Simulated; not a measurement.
# The substitutional impurity N_S in SrAl2S4 (Cccm) at charge 0

How does the lattice of SrAl2S4 (Cccm) respond to N_S at charge 0, and which states lie at the filling edge? The model is a cell of 56 host atoms with 1 S taken out and 1 N put in.

Method: plane-wave PAW DFT, PBEsol; relaxation and single points of a defect supercell.

## Step 1: The starting structure

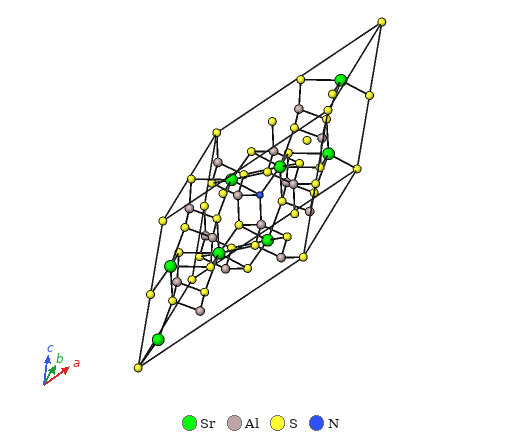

Start, viewed from a free direction; strontium green, aluminium light grey, sulfur yellow, nitrogen blue. Bonds to atoms that aren't drawn are left out. Some periodic images of atoms are drawn too.

The cell holds 56 atoms: 8 Sr, 16 Al, 31 S and 1 N. Its edges and angles: a = 14.695 Å, b = 11.978 Å, c = 11.937 Å, α = 75.8°, β = 52.2°, γ = 52.0°. It derives from SrAl2S4 (space group Cccm). Nearest the centre at fractional (0.324, 0.676, 0.591): N26 at 0.00 Å, Al13 at 2.25 Å, Al10 at 2.29 Å, Sr6 at 3.07 Å, Sr2 at 3.07 Å, S30 at 3.27 Å, S29 at 3.42 Å, S31 at 3.63 Å.

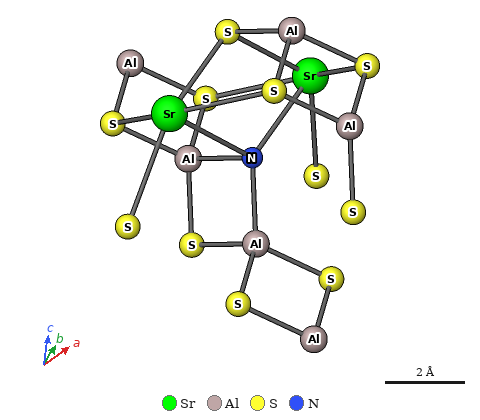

The atoms within 5 Å of the centre.

The host's dielectric constants go in as inputs: (5.15, 4.65, 4.64) for the electrons alone, (9.32, 8.46, 7.92) with the ions, computed on the host (DFPT, PBEsol).

The cell's shortest repeat is 11.8 Å.

The run is spin-polarised, with the moment locked to 1 μB.

## Step 2: Relaxing the atoms, PBEsol

Each atom starts 0.05 Å or so off its site in a random direction: a symmetric start keeps its symmetry, and would miss off-centre moves and Jahn–Teller distortions. Forces are taken at one point at (¼, ¼, ¼). The electron count is odd, so at least one spin is unpaired; this run locks the moment at 1 μB.

Input file q0_M1.relax/input.yaml:

```yaml
crystal:
  lattice:
    - [0.0, 10.36681714, 10.41477439]
    - [5.91708564, 0.0, 10.41477439]
    - [5.91708564, 10.36681714, 0.0]
  atoms:
    - { symbol: Sr, position: [0.375, 0.875, 0.125] }
    - { symbol: Sr, position: [0.375, 0.875, 0.625] }
    - { symbol: Sr, position: [0.875, 0.375, 0.125] }
    - { symbol: Sr, position: [0.875, 0.375, 0.625] }
    - { symbol: Sr, position: [0.125, 0.625, 0.375] }
    - { symbol: Sr, position: [0.125, 0.625, 0.875] }
    - { symbol: Sr, position: [0.625, 0.125, 0.375] }
    - { symbol: Sr, position: [0.625, 0.125, 0.875] }
    - { symbol: Al, position: [0.11860939, 0.88139061, 0.11981368] }
    - { symbol: Al, position: [0.11860939, 0.88139061, 0.61981368] }
    - { symbol: Al, position: [0.61860939, 0.38139061, 0.11981368] }
    - { symbol: Al, position: [0.61860939, 0.38139061, 0.61981368] }
    - { symbol: Al, position: [0.38139061, 0.61860939, 0.38018632] }
    - { symbol: Al, position: [0.38139061, 0.61860939, 0.88018632] }
    - { symbol: Al, position: [0.88139061, 0.11860939, 0.38018632] }
    - { symbol: Al, position: [0.88139061, 0.11860939, 0.88018632] }
    - { symbol: Al, position: [0.36981368, 0.13018632, 0.36860939] }
    - { symbol: Al, position: [0.36981368, 0.13018632, 0.86860939] }
    - { symbol: Al, position: [0.86981368, 0.63018632, 0.36860939] }
    - { symbol: Al, position: [0.86981368, 0.63018632, 0.86860939] }
    - { symbol: Al, position: [0.13018632, 0.36981368, 0.13139061] }
    - { symbol: Al, position: [0.13018632, 0.36981368, 0.63139061] }
    - { symbol: Al, position: [0.63018632, 0.86981368, 0.13139061] }
    - { symbol: Al, position: [0.63018632, 0.86981368, 0.63139061] }
    - { symbol: S, position: [0.32363615, 0.67636385, 0.09106717] }
    - { symbol: S, position: [0.32363615, 0.67636385, 0.59106717] }
    - { symbol: S, position: [0.82363615, 0.17636385, 0.09106717] }
    - { symbol: S, position: [0.82363615, 0.17636385, 0.59106717] }
    - { symbol: S, position: [0.17636385, 0.82363615, 0.40893283] }
    - { symbol: S, position: [0.17636385, 0.82363615, 0.90893283] }
    - { symbol: S, position: [0.67636385, 0.32363615, 0.40893283] }
    - { symbol: S, position: [0.67636385, 0.32363615, 0.90893283] }
    - { symbol: S, position: [0.34106717, 0.15893283, 0.07363615] }
    - { symbol: S, position: [0.34106717, 0.15893283, 0.57363615] }
    - { symbol: S, position: [0.84106717, 0.65893283, 0.07363615] }
    - { symbol: S, position: [0.84106717, 0.65893283, 0.57363615] }
    - { symbol: S, position: [0.15893283, 0.34106717, 0.42636385] }
    - { symbol: S, position: [0.15893283, 0.34106717, 0.92636385] }
    - { symbol: S, position: [0.65893283, 0.84106717, 0.42636385] }
    - { symbol: S, position: [0.65893283, 0.84106717, 0.92636385] }
    - { symbol: S, position: [0.41743096, 0.91743096, 0.33256904] }
    - { symbol: S, position: [0.41743096, 0.91743096, 0.83256904] }
    - { symbol: S, position: [0.91743096, 0.41743096, 0.33256904] }
    - { symbol: S, position: [0.91743096, 0.41743096, 0.83256904] }
    - { symbol: S, position: [0.08256904, 0.08256904, 0.16743096] }
    - { symbol: S, position: [0.08256904, 0.08256904, 0.66743096] }
    - { symbol: S, position: [0.58256904, 0.58256904, 0.16743096] }
    - { symbol: S, position: [0.58256904, 0.58256904, 0.66743096] }
    - { symbol: S, position: [0.08256904, 0.58256904, 0.16743096] }
    - { symbol: S, position: [0.08256904, 0.58256904, 0.66743096] }
    - { symbol: S, position: [0.58256904, 0.08256904, 0.16743096] }
    - { symbol: S, position: [0.58256904, 0.08256904, 0.66743096] }
    - { symbol: S, position: [0.41743096, 0.41743096, 0.33256904] }
    - { symbol: S, position: [0.41743096, 0.41743096, 0.83256904] }
    - { symbol: S, position: [0.91743096, 0.91743096, 0.33256904] }
    - { symbol: S, position: [0.91743096, 0.91743096, 0.83256904] }
  supercell: [1, 1, 1]
  defects: [{ substitution: { at: 25, symbol: "N" } }]
basis:
  ecutwfc: 420
  xc_grid: 2
hamiltonian:
  xc: pbesol
kpoints:
  mp_grid: { grid: [1, 1, 1], shift: [0.25, 0.25, 0.25] }
magnetization:
  spin_polarized: true
  initial_magnetization: 1
  spin_locking: { lock_magnetization: hard }
scf:
  occupations: { method: fixed }
  max_iter: 100
output:
  forces: true
  charged_corrections: { epsilon: [5.15, 4.65, 4.64], static_epsilon: [9.32, 8.46, 7.92] }
relax:
  f_tol: 0.02
  max_steps: 80
  random_displacement: { amplitude: 0.05, seed: 4462 }
checkpoint:
  write: "../q0_M1.relax.run"
  compress: false
  write_wavefunctions: true
  write_every: 100000
```

Command:

```console
$ dft run input.yaml --threads 2 --pin off --max-ram 3768MiB --backend cpu --events-out ev --progress --plain --runs-dir out
```

Numbers of over 12 decimals in the logs are rounded to 6 here.

Log:

```text
[... repeated set-up lines and file paths are left out, and long positions are rounded to six places ...]
Engine: dft, aarch64-unknown-linux-gnu
Pseudopotentials: kind: paw
Pseudopotential: Sr, paw, valence charge 10, recommended cutoff 420 eV (normal), Sr.paw
Pseudopotential: Al, paw, valence charge 3, recommended cutoff 420 eV (normal), Al.paw
Pseudopotential: S, paw, valence charge 6, recommended cutoff 420 eV (normal), S.paw
Pseudopotential: N, paw, valence charge 5, recommended cutoff 420 eV (normal), N.paw
Functional definition: PBEsol
  exchange = pbesol_x
  correlation = pbesol_c
Crystal: 56 atoms, lattice volume = 1277.713 Å³
Basis set: ecut = 420 eV, 24919 PW (Γ), exchange–correlation on 200×162×160 points (8 copies of the dense FFT grid, shifted against one another)
Bands: 216, of which v1, the nominal top of the filled ones, is band 160 counted from 1 (159 counted from 0)
Symmetry: 1 space group operations
k-points: 1
Non-local potential: Sr, projectors of the file, l = 0: 3, l = 1: 2, l = 2: 2
Non-local potential: Al, projectors of the file, l = 0: 2, l = 1: 2, l = 2: 1
Non-local potential: S, projectors of the file, l = 0: 2, l = 1: 2, l = 2: 2
Non-local potential: N, projectors of the file, l = 0: 2, l = 1: 2, l = 2: 1
PAW form: soft (Blöchl's): semilocal exchange-correlation on the pseudo side does not see the compensation charge
PAW frozen core: Sr, regenerated for the run's functional, and the local potential with it (the file was generated under x = pbe(κ = 0.804, μ = 0.219515), c = pbe(β = 0.066725))
PAW frozen core: Al, regenerated for the run's functional, and the local potential with it (the file was generated under x = pbe(κ = 0.804, μ = 0.219515), c = pbe(β = 0.066725))
PAW frozen core: S, regenerated for the run's functional, and the local potential with it (the file was generated under x = pbe(κ = 0.804, μ = 0.219515), c = pbe(β = 0.066725))
PAW frozen core: N, regenerated for the run's functional, and the local potential with it (the file was generated under x = pbe(κ = 0.804, μ = 0.219515), c = pbe(β = 0.066725))
PAW one-centre angular grid: Sr, 110 points (default); XC on 64 Gauss nodes
PAW one-centre angular grid: Al, 110 points (default); XC on 64 Gauss nodes
PAW one-centre angular grid: S, 110 points (default); XC on 64 Gauss nodes
PAW one-centre angular grid: N, 110 points (default); XC on 64 Gauss nodes
Initial density: superposition of atomic densities (chi_scale 0.1, normalization cell, long waves kept (reshape's long-wave potential 0.06 eV rms))
Starting moments: Σ|m| = 1 μB on 56 of 56 sites
Initial wavefunctions: pseudopotential atomic-orbital guess
Functional: x = pbesol(κ = 0.804, μ = 0.123457), c = pbesol(β = 0.046)
SCF iter   1: F=—  HF=-64228.953791 eV  |F-HF|=—  |Δ(HF+E_count)|=         —  Δρ=2.12e-2 (↑1.85e-2 ↓2.12e-2)  dr2=3.02e1  dr2_m=4.04e-1  M=1.000 μB ∫|m|=1.021 μB  β_m=0.30  ethr=3.10e-3  ⟨swp⟩=8.0  Hψ=1534  notcnv=0  defer=108
preconditioner: auto → Resta (q_TF=auto, 2.165 Å⁻¹)  ε∞=4.0  [insulator: Δε(μ)=0.178 eV  Ē_g=9.607 eV  n_scr=192 (ndim 8)  ℏωp=16.6 eV  f_vac=0.000  ε∞_Penn≈4.0]
spin=Collinear: Resta preconditioning applied to the charge; magnetization (m = ρ↑ − ρ↓) channel mixes plain (no charge-response kernel on spin).
SCF iter   2: F=—  HF=-64223.456597 eV  |F-HF|=—  |Δ(HF+E_count)|=    5.50e0  Δρ=1.48e-2 (↑1.35e-2 ↓1.48e-2)  dr2=1.53e1  dr2_m=2.67e-1  M=1.000 μB ∫|m|=1.026 μB  β_m=0.65  ethr=3.10e-3  ⟨swp⟩=4.0  Hψ=775  notcnv=0  defer=107
SCF iter   3: F=—  HF=-64218.458028 eV  |F-HF|=—  |Δ(HF+E_count)|=    5.00e0  Δρ=6.31e-3 (↑6.03e-3 ↓6.31e-3)  dr2=2.64e0  dr2_m=2.51e-3  M=1.000 μB ∫|m|=1.106 μB  β_m=0.56  ethr=3.10e-3  ⟨swp⟩=4.0  Hψ=744  notcnv=0  defer=108
SCF iter   4: F=—  HF=-64218.053135 eV  |F-HF|=—  |Δ(HF+E_count)|=   4.05e-1  Δρ=2.09e-3 (↑2.09e-3 ↓1.76e-3)  dr2=1.72e-1  dr2_m=4.32e-3  M=1.000 μB ∫|m|=1.105 μB  β_m=0.72  ethr=8.29e-4  ⟨swp⟩=4.5  Hψ=632  notcnv=0  defer=105
SCF iter   5: F=—  HF=-64218.084304 eV  |F-HF|=—  |Δ(HF+E_count)|=   3.12e-2  Δρ=5.15e-4 (↑5.15e-4 ↓4.13e-4)  dr2=1.70e-2  dr2_m=3.90e-4  M=1.000 μB ∫|m|=1.121 μB  β_m=0.79  ethr=5.39e-5  ⟨swp⟩=3.5  Hψ=633  notcnv=0  defer=106
SCF iter   6: F=—  HF=-64218.098010 eV  |F-HF|=—  |Δ(HF+E_count)|=   1.37e-2  Δρ=1.63e-4 (↑1.58e-4 ↓1.63e-4)  dr2=2.77e-3  dr2_m=4.61e-5  M=1.000 μB ∫|m|=1.128 μB  β_m=0.89  ethr=5.32e-6  ⟨swp⟩=4.0  Hψ=534  notcnv=0  defer=109
SCF iter   7: F=—  HF=-64218.104601 eV  |F-HF|=—  |Δ(HF+E_count)|=   6.59e-3  Δρ=5.56e-5 (↑5.56e-5 ↓5.41e-5)  dr2=3.53e-4  dr2_m=3.02e-6  M=1.000 μB ∫|m|=1.132 μB  β_m=0.93  ethr=8.68e-7  ⟨swp⟩=4.0  Hψ=739  notcnv=0  defer=109
SCF iter   8: F=—  HF=-64218.105359 eV  |F-HF|=—  |Δ(HF+E_count)|=   7.59e-4  Δρ=1.87e-5 (↑1.87e-5 ↓1.79e-5)  dr2=2.94e-5  dr2_m=4.99e-7  M=1.000 μB ∫|m|=1.132 μB  β_m=0.97  ethr=1.11e-7  ⟨swp⟩=2.0  Hψ=607  notcnv=0  defer=109
SCF iter   9: F=-64218.105432 eV  HF=-64218.105431 eV  |F-HF|=7.26e-7  |Δ(HF+E_count)|=   7.15e-5  Δρ=6.47e-6 (↑5.83e-6 ↓6.47e-6)  dr2=2.71e-6  dr2_m=7.13e-8  M=1.000 μB ∫|m|=1.132 μB  ethr=3.13e-9  ⟨swp⟩=4.0  Hψ=1387  notcnv=0
SCF 1 converged in 9 iterations: F = -64218.105432 eV  dr2 = 2.71e-6
  greatest PAW one-centre occupation: 0.986 electrons in one spin orbital (limit 2), on the Sr atom at site 1 (counted from 0), in its partial waves of l = 0
relax step   1: F+E_penalty+E_count = -64218.10543150 eV  Δ(F+E_penalty+E_count) = +0.000e0 eV  max|allowed force component| = 3.211e0 eV/Å  Δτ_max = 0.0000 Å  (9 SCF iters, dr2 threshold 1.00e-5 eV, accepted)
[... the SCF cycles and remarks between the steps are left out from here to the last step ...]
relax step   2: F+E_penalty+E_count = -64219.42414379 eV  Δ(F+E_penalty+E_count) = -1.319e0 eV  max|allowed force component| = 2.231e0 eV/Å  Δτ_max = 0.1949 Å  (6 SCF iters, dr2 threshold 1.00e-4 eV, accepted)
relax step   3: F+E_penalty+E_count = -64219.98454375 eV  Δ(F+E_penalty+E_count) = -5.604e-1 eV  max|allowed force component| = 5.967e-1 eV/Å  Δτ_max = 0.1946 Å  (9 SCF iters, dr2 threshold 1.00e-4 eV, accepted)
relax step   4: F+E_penalty+E_count = -64220.14370428 eV  Δ(F+E_penalty+E_count) = -1.592e-1 eV  max|allowed force component| = 6.406e-1 eV/Å  Δτ_max = 0.1949 Å  (8 SCF iters, dr2 threshold 2.55e-5 eV, accepted)
relax step   5: F+E_penalty+E_count = -64220.20205594 eV  Δ(F+E_penalty+E_count) = -5.835e-2 eV  max|allowed force component| = 2.790e-1 eV/Å  Δτ_max = 0.1499 Å  (7 SCF iters, dr2 threshold 2.93e-5 eV, accepted)
relax step   6: F+E_penalty+E_count = -64220.13666434 eV  Δ(F+E_penalty+E_count) = +6.539e-2 eV  max|allowed force component| = 2.743e-1 eV/Å  Δτ_max = 0.1354 Å  (8 SCF iters, dr2 threshold 1.48e-5 eV, rejected (line search))
relax step   7: F+E_penalty+E_count = -64220.23276504 eV  Δ(F+E_penalty+E_count) = -3.071e-2 eV  max|allowed force component| = 5.389e-2 eV/Å  Δτ_max = 0.0677 Å  (9 SCF iters, accepted)
relax step   8: F+E_penalty+E_count = -64220.23505262 eV  Δ(F+E_penalty+E_count) = -2.288e-3 eV  max|allowed force component| = 3.910e-2 eV/Å  Δτ_max = 0.0247 Å  (7 SCF iters, accepted)
relax step   9: F+E_penalty+E_count = -64220.23676445 eV  Δ(F+E_penalty+E_count) = -1.712e-3 eV  max|allowed force component| = 2.679e-2 eV/Å  Δτ_max = 0.0341 Å  (8 SCF iters, accepted)
SCF iter   1: F=—  HF=-64220.235992 eV  |F-HF|=—  |Δ(HF+E_count)|=         —  Δρ=4.26e-4 (↑2.03e-4 ↓4.26e-4)  dr2=2.01e-3  dr2_m=6.60e-4  M=1.000 μB ∫|m|=1.112 μB  β_m=0.30  ethr=9.74e-6  ⟨swp⟩=6.0  Hψ=816  notcnv=0  defer=109
SCF iter   2: F=—  HF=-64220.236143 eV  |F-HF|=—  |Δ(HF+E_count)|=   1.51e-4  Δρ=2.95e-4 (↑1.46e-4 ↓2.95e-4)  dr2=7.71e-4  dr2_m=3.47e-4  M=1.000 μB ∫|m|=1.112 μB  β_m=0.55  ethr=6.31e-7  ⟨swp⟩=2.0  Hψ=703  notcnv=0  defer=109
SCF iter   3: F=—  HF=-64220.236449 eV  |F-HF|=—  |Δ(HF+E_count)|=   3.05e-4  Δρ=1.12e-4 (↑6.37e-5 ↓1.12e-4)  dr2=2.98e-4  dr2_m=3.75e-5  M=1.000 μB ∫|m|=1.112 μB  β_m=0.52  ethr=2.42e-7  ⟨swp⟩=2.0  Hψ=636  notcnv=0  defer=107
SCF iter   4: F=—  HF=-64220.236405 eV  |F-HF|=—  |Δ(HF+E_count)|=   4.32e-5  Δρ=2.71e-5 (↑1.53e-5 ↓2.71e-5)  dr2=1.03e-5  dr2_m=2.78e-6  M=1.000 μB ∫|m|=1.112 μB  β_m=0.73  ethr=9.35e-8  ⟨swp⟩=2.0  Hψ=588  notcnv=0  defer=100
SCF iter   5: F=—  HF=-64220.237335 eV  |F-HF|=—  |Δ(HF+E_count)|=   9.29e-4  Δρ=8.37e-6 (↑4.06e-6 ↓8.37e-6)  dr2=9.98e-7  dr2_m=3.18e-7  M=1.000 μB ∫|m|=1.112 μB  β_m=0.81  ethr=3.24e-9  ⟨swp⟩=2.0  Hψ=651  notcnv=0  defer=100
SCF iter   6: F=—  HF=-64220.237335 eV  |F-HF|=—  |Δ(HF+E_count)|=   4.19e-7  Δρ=3.07e-6 (↑1.43e-6 ↓3.07e-6)  dr2=1.28e-7  dr2_m=4.45e-8  M=1.000 μB ∫|m|=1.112 μB  β_m=0.90  ethr=3.13e-10  ⟨swp⟩=2.0  Hψ=635  notcnv=0  defer=100
SCF iter   7: F=-64220.237335 eV  HF=-64220.237335 eV  |F-HF|=7.83e-9  |Δ(HF+E_count)|=   8.92e-8  Δρ=4.87e-7 (↑4.87e-7 ↓4.69e-7)  dr2=1.70e-8  dr2_m=5.53e-10  M=1.000 μB ∫|m|=1.112 μB  ethr=3.13e-11  ⟨swp⟩=4.0  Hψ=1381  notcnv=0
SCF 10 converged in 7 iterations: F = -64220.237335 eV  dr2 = 1.70e-8
relax step  10: F+E_penalty+E_count = -64220.23733503 eV  Δ(F+E_penalty+E_count) = -5.706e-4 eV  max|allowed force component| = 1.394e-2 eV/Å  Δτ_max = 0.0137 Å  (7 SCF iters, accepted)
NSCF: frozen V_eff on 1 k-points
the band table was solved once a step of the walk had ended and its energy, with any forces and stress, was formed, with the checks that follow a solve (2405 applications of the Hamiltonian). They found nothing against the state; [...]
SCF converged after 7 iterations
Stability checked in part: among states of this total moment the steps that led to this state did not find it unstable. No probe was made; neither looks for a lower state of another moment (fixed_total_moment; see scf.lower_state_search)
Magnetization: 1.0000 μB (160.0000 up, 159.0000 down)
Absolute magnetization: 1.1131 μB (∫|ρ↑−ρ↓|, with the PAW one-centre terms)
Spin contamination: 0.0043 ħ² per cell (⟨S²⟩ above its minimum at these occupations)
Per-site moments (μB) at R_I (Å): [(0.00115413, 1.262280), (0.00128914, 1.251284), (0.000193305, 1.268984), [... 53 left out ...]
Free energy (F): -64220.237335 eV
Harris-Foulkes:  -64220.237335 eV  (|F-HF|=7.83e-9)
Internal energy: -64220.237335 eV  (E = F + TS)
E sigma→0 (E₀):  -64220.237335 eV
Fermi energy:    4.416785 (↑ 4.278586, ↓ 4.416785) eV
--- Per-component energies (eV) ---
  E_band       = -1014.335434
  E_kinetic    = 5800.112297
  E_local      = -10482.415273  (includes V_loc(G=0)·N_el)
  E_nonlocal   = 2719.763386
  E_hartree    = 3040.657246
  E_xc         = -5061.580215
  E_vxc        = -4567.180337  (∫ρ·V_xc dr)
  E_paw        = -46665.295315  (= ΣΔE_a)
  E_vpaw       = -565.930028  (= ΣTr[D̂ρ^β])
  E_aug_tail   = 0.000088  (compensation charges beyond the density's cutoff)
  E_ewald      = -13574.809081
  E_core_change = 3.329531  (= ΣΔE_core)
  E_smearing   = -0.000000  (= −TS)
  E_closure    = -0.000000  (closes the sum)
  Σ components = -64220.237335   (vs F -64220.237335, Δ=0.00e0)
--- Forces (eV/Å), atoms counted from 1 ---
  atom   1  Sr    -0.00131906     0.00427851    -0.00006692
  atom   2  Sr    -0.00876621    -0.01393889    -0.00279116
  [... 3 atoms left out ...]
  atom   6  Sr     0.00059644    -0.00337349     0.00271430
  [... 3 atoms left out ...]
  atom  10  Al     0.00229266     0.01194069    -0.00211366
  [... 1 atom left out ...]
  atom  12  Al    -0.00627382    -0.00438263     0.00182833
  atom  13  Al    -0.00528893     0.00843246     0.00412294
  [... 12 atoms left out ...]
  atom  26  N     -0.00055498    -0.01088114    -0.00347167
  [... 2 atoms left out ...]
  atom  29  S      0.00301361    -0.00727168     0.00042242
  atom  30  S      0.00054628     0.00551362    -0.00196291
  atom  31  S      0.00523587     0.00704473     0.00073515
  [... 14 atoms left out ...]
  atom  46  S      0.00777893    -0.00433148     0.00065955
  [... 10 atoms left out ...]
  max |Σ_I F_I| component: 4.50e-5 eV/Å
--- Band table (eV) ---
  k-point 0 ↑: bands = ["-29.3012", "-29.2123", "-29.1895", "-29.1887", [... 208 left out ...] "10.5726", "10.6609", "10.6887", "10.7170"]
  k-point 0 ↓: bands = ["-29.3003", "-29.2116", "-29.1895", "-29.1887", [... 208 left out ...] "10.5823", "10.6695", "10.6952", "10.7257"]
--- Relaxed structure (10 steps of the walk, 9 accepted, 0 SCFs on fresh bases) ---
  F+E_penalty+E_count = -64220.23733503 eV   max|allowed force component| = 1.394e-2 eV/Å
  atoms:
    - { symbol: Sr, position: [0.375862, 0.872282, 0.128366] }
    - { symbol: Sr, position: [0.374331, 0.871823, 0.620980] }
    [... 3 atoms left out ...]
    - { symbol: Sr, position: [0.142271, 0.623115, 0.843830] }
    [... 3 atoms left out ...]
    - { symbol: Al, position: [0.118377, 0.881453, 0.628184] }
    [... 1 atom left out ...]
    - { symbol: Al, position: [0.621788, 0.378401, 0.618840] }
    - { symbol: Al, position: [0.383118, 0.614066, 0.401855] }
    [... 12 atoms left out ...]
    - { symbol: N, position: [0.284178, 0.700530, 0.585981] }
    [... 2 atoms left out ...]
    - { symbol: S, position: [0.178217, 0.816503, 0.416960] }
    - { symbol: S, position: [0.180393, 0.820992, 0.902943] }
    - { symbol: S, position: [0.675411, 0.324758, 0.409701] }
    [... 14 atoms left out ...]
    - { symbol: S, position: [0.080798, 0.085120, 0.670810] }
    [... 10 atoms left out ...]
```

The job ended after 11 min (2 threads of Arm Neoverse V2, shared host; peak memory 3.1 GiB).

[end of part 1 of 2]

[Logs are printed without paths, hosts, clocks, repeated set-up lines and the standing remarks that a program may print on its own settings, such as how far it seeks lower states.]

[Hosts, paths, dates, database ids (printed as entryN), source tags and the programs' standing remarks are cut or masked in the printed files.]

[A defect's name tells the site on which it was built; relaxed atoms can leave that site.]

[For some hosts the program warned that the k-mesh of the response run may be too coarse for force constants and the static dielectric constant; such warnings are not shown here.]
